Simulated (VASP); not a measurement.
# Atomic motion in the optical modes of BPO₄

BPO₄ (space group I4̄, No. 82), a = 4.385 Å and c = 6.674 Å. Drawn are three of the zone-centre modes. The arrows give direction and relative size of each atom's displacement. Modes computed with PBEsol in VASP (8 × 8 × 8 k-points), at the computed lattice constants.

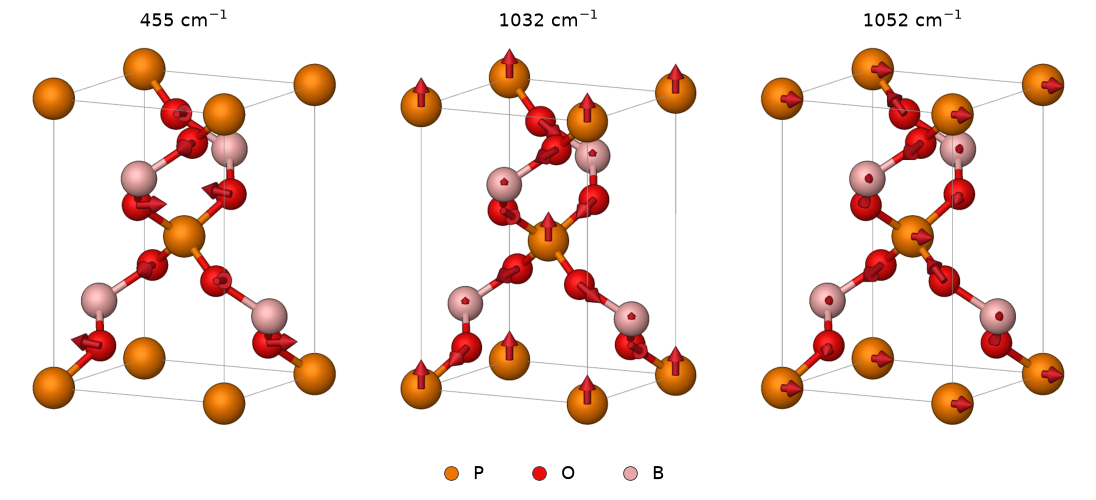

- The mode at 455 cm⁻¹: the P atom and the B atom stay at rest and the O atoms move. It absorbs no infrared light.
- The mode at 1032 cm⁻¹: O has 71 % of the kinetic energy. It absorbs infrared light.
- The mode at 1052 cm⁻¹ is twofold, so the motion can also point elsewhere; in it O has 70 % of the kinetic energy. It absorbs infrared light.
- The electric field that a polar vibration sets up near the zone centre splits off a longitudinal mode at a higher frequency, which isn't drawn here.

Run time: 13 min on 4 MPI ranks of Intel Xeon Platinum 8488C (Sapphire Rapids), shared host (VASP, DFPT phonons and dielectric response, PBEsol, BPO4, 6 atoms, k-mesh 8×8×8, cutoff 520 eV).
